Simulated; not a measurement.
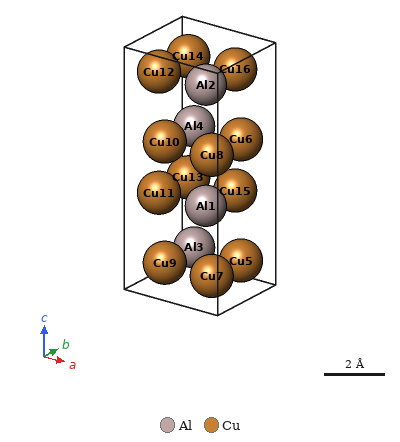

The structure as given in the input (spheres-only view of the cell of the calculation, seen slightly off an axis; atoms are numbered from 1 in the order of the input). An atom can appear more than once, as a periodic image.

Geometry relaxation of AlCu3 (part 1 of 2)

AlCu3 (P6₃/mmc, 16 atoms in the cell), computed with DFT r2SCAN, scalar-relativistic, plane waves, PAW, no spin polarisation.

The structure derives from a Materials Project entry. It belongs to a series of runs on one base structure; here: 0 of 4 Al sites taken by In, cell and atoms relaxed. Figures and captions count atoms from 1; the log counts them from 0 in places.

### Log
```
Engine: dft, aarch64-unknown-linux-gnu
Pseudopotentials: kind: paw
Pseudopotential: Al, paw, valence charge 3, recommended cutoff 500 eV (meta_gga), Al.paw
Pseudopotential: Cu, paw, valence charge 19, recommended cutoff 500 eV (meta_gga), Cu.paw
Functional definition: r2SCAN
  parameter k0 = 0.174
  parameter k1 = 0.065
  parameter a1 = 4.9479
  exchange = r2scan_x(k0 = k0, k1 = k1, a1 = a1)
  correlation = r2scan_c
Crystal: 16 atoms, lattice volume = 192.808 Å³
Basis set: ecut = 500 eV, 4915 PW (Γ), exchange–correlation on 160×160×256 points (64 copies of the dense FFT grid, shifted against one another)
Bands: 144, of which v1, the nominal top of the filled ones, is band 120 counted from 1 (119 counted from 0)
Symmetry: 48 space group operations
Space group: P63/mmc (ITA 194), of the structure as read, at distance tolerance 5.8e-5 Å
k-points: 57 of 576
Non-local potential: Al, projectors of the file, l = 0: 2, l = 1: 2, l = 2: 1
Non-local potential: Cu, projectors of the file, l = 0: 3, l = 1: 2, l = 2: 3, l = 3: 1
PAW form: soft (Blöchl's): semilocal exchange-correlation on the pseudo side does not see the compensation charge
PAW frozen core: Al, regenerated for the run's functional (the file was generated under x = pbe(κ = 0.804, μ = 0.2195149727645171), c = pbe(β = 0.06672455060314922))
PAW frozen core: Cu, regenerated for the run's functional (the file was generated under x = pbe(κ = 0.804, μ = 0.2195149727645171), c = pbe(β = 0.06672455060314922))
PAW one-centre angular grid: Al, 302 points (default); XC on 160 Gauss nodes
PAW one-centre angular grid: Cu, 590 points (default); XC on 160 Gauss nodes
Initial density: superposition of atomic densities (neutral atoms: chi_scale 0, normalization atom), corrected by the library's trained network
Initial wavefunctions: pseudopotential atomic-orbital guess
Functional: x = r2scan, c = r2scan; τ floored in thin density (d = 2e-4 eV/Å³)
SCF iter   1: F=—  HF=-81739.900247 eV  |F-HF|=—  |Δ(HF+E_count)|=         —  Δρ=3.67e-2  dr2=1.58e0  dr2_τ=3.12e-2  ethr=1.77e-3  ⟨swp⟩=4.9  Hψ=29132  notcnv=0  defer=202
preconditioner: auto → Kerker (q_TF=auto, 2.830 Å⁻¹)  [metal: Δε(μ)=0.015 eV  Ē_g=9.459 eV  σ=0.100 eV  W_gap=0.09  n_scr=72 (ndim 8)  ℏωp=32.1 eV  f_vac=0.000  D(μ)=5.89/eV (n_scr^D=36)]
SCF iter   2: F=—  HF=-81739.828268 eV  |F-HF|=—  |Δ(HF+E_count)|=   7.20e-2  Δρ=1.45e-2  dr2=1.70e-1  dr2_τ=1.35e-2  ethr=6.60e-4  ⟨swp⟩=2.0  Hψ=13664  notcnv=0  defer=936
SCF iter   3: F=—  HF=-81739.703142 eV  |F-HF|=—  |Δ(HF+E_count)|=   1.25e-1  Δρ=7.67e-3  dr2=1.01e-1  dr2_τ=4.30e-4  ethr=7.10e-5  ⟨swp⟩=2.1  Hψ=14444  notcnv=0  defer=936
SCF iter   4: F=—  HF=-81739.677688 eV  |F-HF|=—  |Δ(HF+E_count)|=   2.55e-2  Δρ=1.27e-3  dr2=4.86e-3  dr2_τ=7.35e-5  ethr=4.20e-5  ⟨swp⟩=1.1  Hψ=9563  notcnv=0  defer=936
SCF iter   5: F=—  HF=-81739.679019 eV  |F-HF|=—  |Δ(HF+E_count)|=   1.33e-3  Δρ=5.56e-4  dr2=1.07e-3  dr2_τ=8.04e-6  ethr=2.03e-6  ⟨swp⟩=2.0  Hψ=11496  notcnv=0  defer=936
SCF iter   6: F=—  HF=-81739.678727 eV  |F-HF|=—  |Δ(HF+E_count)|=   2.93e-4  Δρ=2.52e-4  dr2=1.12e-4  dr2_τ=4.52e-7  ethr=4.46e-7  ⟨swp⟩=2.0  Hψ=11399  notcnv=0  defer=936
SCF iter   7: F=—  HF=-81739.678704 eV  |F-HF|=—  |Δ(HF+E_count)|=   2.27e-5  Δρ=4.54e-5  dr2=2.35e-6  dr2_τ=3.13e-8  ethr=4.67e-8  ⟨swp⟩=2.0  Hψ=11311  notcnv=0  defer=936
SCF iter   8: F=—  HF=-81739.678900 eV  |F-HF|=—  |Δ(HF+E_count)|=   1.97e-4  Δρ=4.88e-6  dr2=2.41e-8  dr2_τ=7.11e-10  ethr=4.17e-11  ⟨swp⟩=7.4  Hψ=38145  notcnv=0
SCF iter   9: F=-81739.678900 eV  HF=-81739.678900 eV  |F-HF|=9.90e-10  |Δ(HF+E_count)|=   2.57e-8  Δρ=7.80e-7  dr2=5.84e-10  dr2_τ=1.38e-11  ethr=1.00e-11  ⟨swp⟩=2.0  Hψ=21896  notcnv=0
SCF 1 converged in 9 iterations: F = -81739.678900 eV  dr2 = 5.84e-10
  greatest PAW one-centre occupation: 1.000 electrons in one spin orbital (limit 2), on the Cu atom at site 15 (counted from 0), in its partial waves of l = 0
relax step   1: F+E_penalty+E_count = -81739.67890044 eV  Δ(F+E_penalty+E_count) = +0.000e0 eV  max|allowed force component| = 2.212e-4 eV/Å  Δτ_max = 0.0000 Å  P = +0.034 GPa  Ω = 192.808 Å³  (9 SCF iters, dr2 threshold 1.00e-7 eV, accepted)
Initial density: handed on by an earlier stage of this run
Initial wavefunctions: pseudopotential atomic-orbital guess (no wavefunctions were taken with the density)
iter 1 solved again at ethr=1.62e-8 eV; its pass at ethr=3.10e-3 eV (dr2=3.90e-5 eV) is discarded
SCF iter   1: F=—  HF=-81739.678698 eV  |F-HF|=—  |Δ(HF+E_count)|=         —  Δρ=7.55e-7  dr2=5.59e-10  dr2_τ=1.63e-11  ethr=1.62e-8  ⟨swp⟩=3.0  Hψ=52050  notcnv=0
eigensolver tolerance schedule: the retry pair's looser diagonalisation over-reported the residual by 69749.06 of it (diagonalisation noise at 0.58 of the residual, at the tolerance the schedule requests for it); recorded, not acted on — ethr = c·dr2/N_el stays at c = 1.0e-1
preconditioner: auto → Kerker (q_TF=auto, 2.830 Å⁻¹)  [metal: Δε(μ)=0.005 eV  Ē_g=9.252 eV  σ=0.100 eV  W_gap=0.03  n_scr=72 (ndim 8)  ℏωp=32.1 eV  f_vac=0.003  D(μ)=5.99/eV (n_scr^D=36)]
SCF iter   2: F=—  HF=-81739.678900 eV  |F-HF|=—  |Δ(HF+E_count)|=   2.03e-4  Δρ=5.02e-7  dr2=2.51e-10  dr2_τ=7.97e-12  ethr=1.00e-12  ⟨swp⟩=8.2  Hψ=37904  notcnv=0
SCF iter   3: F=-81739.678900 eV  HF=-81739.678900 eV  |F-HF|=2.91e-11  |Δ(HF+E_count)|=  5.97e-10  Δρ=1.82e-7  dr2=3.80e-11  dr2_τ=1.62e-12  ethr=1.00e-12  ⟨swp⟩=2.0  Hψ=25280  notcnv=0
SCF 2 converged in 3 iterations: F = -81739.678900 eV  dr2 = 3.80e-11
relax step   2: F+E_penalty+E_count = -81739.67890044 eV  Δ(F+E_penalty+E_count) = -2.765e-10 eV  max|allowed force component| = 2.214e-4 eV/Å  Δτ_max = 0.0000 Å  P = +0.034 GPa  Ω = 192.808 Å³  stress off target by 3.47e-2 GPa  SCF on the basis re-selected at this cell (its energy is not comparable with the rows above)  (3 SCF iters)
```

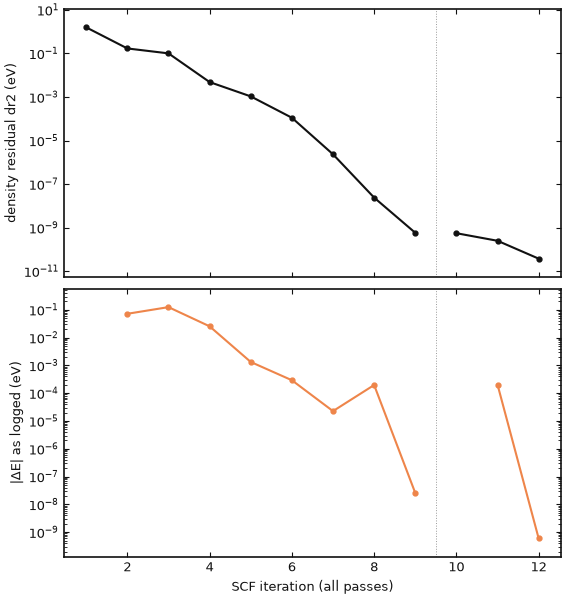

Convergence of the self-consistent field: density residual dr2 and size of the energy change against the SCF iteration. The dotted lines part the SCF passes of the relaxation: geometry steps, rejected trials and re-solves on a re-selected basis. The passes take 9 and 3 iterations.

```
basis re-selected at this cell: Δ(F+E_penalty+E_count) = -2.765e-10 eV, ΔP = +0.000 GPa vs the last step (what re-selecting the basis moved, of the pressure what is left beyond the Pulay correction that the steps carried, after the strain that the cell walked since its last selection, with what the two solves' SCF thresholds leave and, on support functions, any second-order correction that the steps lacked; it is no measure of the basis error at this ecutwfc). This SCF's stress stands 3.47e-2 GPa from its target on what of the cell is left free (relax.cell.stress_tol is 1.50e-1 GPa) and its largest allowed force component is 2.21e-4 eV/Å (relax.f_tol is 1.50e-2 eV/Å): within both
SCF converged after 3 iterations
Free energy (F): -81739.678900 eV
Harris-Foulkes:  -81739.678900 eV  (|F-HF|=2.91e-11)
Internal energy: -81739.648944 eV  (E = F + TS)
E sigma→0 (E₀):  -81739.663922 eV
Entropy (-TS):   -0.029957 eV (-1.872 meV/atom)
Fermi energy:    15.283246 eV
--- Per-component energies (eV) ---
  E_band       = -4941.594552
  E_kinetic    = 3696.984223
  E_local      = -56132.145580  (includes V_loc(G=0)·N_el)
  E_nonlocal   = 4759.887111
  E_hartree    = 25063.882341
  E_xc         = -1161.285812
  E_vxc        = -1636.942192  (∫ρ·V_xc dr)
  E_paw        = -22011.315392  (= ΣΔE_a)
  E_vpaw       = -5872.721180  (= ΣTr[D̂ρ^β])
  E_aug_tail   = 0.001677  (compensation charges beyond the density's cutoff)
  E_vtau       = 115.575389  (kinetic-family band-sum trace: ∫τ·v_τ [+ j·A + Jᵃ·Aᵃ] dr)
  E_ewald      = -35951.803783
  E_core_change = -3.853728  (= ΣΔE_core)
  E_smearing   = -0.029957  (= −TS)
  E_closure    = 0.000000  (closes the sum)
  Σ components = -81739.678900   (vs F -81739.678900, Δ=0.00e0)
--- Forces (eV/Å), atoms counted from 1 ---
  atom   1  Al     0.00000000     0.00000000     0.00000000
  atom   2  Al     0.00000000     0.00000000     0.00000000
  atom   3  Al     0.00000000    -0.00000000    -0.00000000
  atom   4  Al     0.00000000    -0.00000000    -0.00000000
  atom   5  Cu    -0.00019174    -0.00011070     0.00000000
  atom   6  Cu    -0.00019174    -0.00011070     0.00000000
  atom   7  Cu     0.00019174    -0.00011070     0.00000000
  atom   8  Cu     0.00019174    -0.00011070     0.00000000
  atom   9  Cu     0.00000000     0.00022141     0.00000000
  atom  10  Cu    -0.00000000     0.00022141     0.00000000
  atom  11  Cu     0.00019174     0.00011070    -0.00000000
  atom  12  Cu     0.00019174     0.00011070    -0.00000000
  atom  13  Cu    -0.00019174     0.00011070    -0.00000000
  atom  14  Cu    -0.00019174     0.00011070    -0.00000000
  atom  15  Cu    -0.00000000    -0.00022141     0.00000000
  atom  16  Cu    -0.00000000    -0.00022141     0.00000000
  max |Σ_I F_I| component: 2.37e-17 eV/Å
--- Stress (GPa, compression-positive) ---
        0.034718      -0.000000       0.000000
       -0.000000       0.034718       0.000000
        0.000000       0.000000       0.033602
  P = ⅓ Tr σ = 0.0343 GPa (0.343 kbar)
--- Band table (eV; the first three rows and the last of 57) ---
  k-point 0: bands = ["-101.7660", "-101.7616", "-101.7616", "-101.7576", "-101.7576", "-101.7571", "-101.7554", "-101.7554", "-101.7554", "-101.7554", "-101.7532", "-101.7532", "-57.6241", "-57.6241", "-57.6241", "-57.6241", "-57.6188", "-57.6186", "-57.6186", "-57.6089", "-57.6089", "-57.5974", "-57.5954", "-57.5954", "-57.5936", "-57.5936", "-57.5865", "-57.5849", "-57.5849", "-57.5724", "-57.5713", "-57.5667", "-57.5667", "-57.5656", "-57.5656", "-57.5656", "-57.5656", "-57.5584", "-57.5584", "-57.5472", "-57.5163", "-57.5163", "-57.5147", "-57.5147", "-57.5147", "-57.5147", "-57.5129", "-57.5129", "4.0658", "6.2512", "6.2512", "8.7521", "9.4510", "9.4510", "9.9403", "9.9403", "10.0657", "10.0977", "10.1773", "10.2127", "10.2127", "10.2127", "10.2127", "10.4433", "10.4433", "10.7733", "10.7733", "10.7954", "10.7954", "10.9851", "10.9851", "11.0048", "11.0048", "11.0048", "11.0048", "11.4289", "11.4908", "11.5075", "11.6020", "11.6020", "11.6129", "11.6129", "11.7664", "11.7664", "12.0515", "12.0515", "12.0515", "12.0515", "12.1629", "12.1629", "12.1964", "12.1964", "12.2792", "12.2792", "12.3559", "12.3559", "12.3559", "12.3559", "12.4485", "12.4485", "12.4734", "12.4734", "12.5713", "12.6354", "12.6354", "12.6354", "12.6354", "12.9597", "12.9814", "13.0170", "13.0170", "13.0575", "13.4109", "13.8829", "13.8829", "13.8895", "13.8895", "13.8895", "13.8895", "14.3804", "14.3804", "14.5156", "15.2254", "15.2254", "17.0490", "17.9822", "17.9822", "17.9822", "17.9822", "18.2740", "18.2740", "20.2670", "21.3369", "21.3369", "21.3678", "21.3678", "22.5841", "22.6450", "22.6450", "23.9053", "24.2384", "24.2384", "24.6989", "25.3017"]
  k-point 1: bands = ["-101.7657", "-101.7633", "-101.7599", "-101.7574", "-101.7574", "-101.7574", "-101.7562", "-101.7562", "-101.7545", "-101.7545", "-101.7534", "-101.7534", "-57.6255", "-57.6255", "-57.6208", "-57.6208", "-57.6202", "-57.6202", "-57.6168", "-57.6107", "-57.6107", "-57.6031", "-57.5965", "-57.5901", "-57.5897", "-57.5897", "-57.5897", "-57.5868", "-57.5802", "-57.5734", "-57.5728", "-57.5728", "-57.5713", "-57.5697", "-57.5611", "-57.5608", "-57.5608", "-57.5583", "-57.5583", "-57.5491", "-57.5162", "-57.5162", "-57.5154", "-57.5154", "-57.5140", "-57.5140", "-57.5130", "-57.5130", "4.2096", "5.3295", "7.3076", "8.6590", "9.3765", "9.6421", "9.9008", "9.9785", "9.9785", "10.0966", "10.1431", "10.1431", "10.2188", "10.2876", "10.2876", "10.4375", "10.4375", "10.7281", "10.7281", "10.8469", "10.8469", "10.8689", "10.8689", "10.8714", "10.9836", "11.0691", "11.0691", "11.1599", "11.3608", "11.5384", "11.7648", "11.7648", "11.7972", "11.7972", "11.8468", "11.8932", "11.9463", "12.0066", "12.0066", "12.0661", "12.0661", "12.0821", "12.0854", "12.0854", "12.1803", "12.1803", "12.2228", "12.2228", "12.4039", "12.4039", "12.4513", "12.4734", "12.4734", "12.5086", "12.5086", "12.5087", "12.5087", "12.8973", "12.9797", "12.9955", "12.9955", "13.0013", "13.0326", "13.0544", "13.2822", "13.2822", "13.4467", "13.8019", "13.8019", "14.0189", "14.5378", "14.5378", "14.5606", "14.5745", "15.1701", "15.1701", "17.9606", "18.1567", "18.1567", "18.2565", "18.3668", "18.3668", "18.9330", "19.7159", "20.1958", "20.1958", "20.4936", "20.4936", "21.5469", "22.5603", "23.9774", "23.9774", "24.7350", "25.3892", "25.3892", "25.9626"]
```

Cost: the r2SCAN cell relaxation behind this (16 atoms in its input) needed 3.6 min on 2 threads of Arm Neoverse V1, with a peak memory of 1.9 GiB. Command: `dft run input.yaml --threads 2 --pin off --max-ram 5120MiB --backend cpu --events-out ev --progress --plain --runs-dir out`. The host was shared, so the time is rough. The program was a development build.
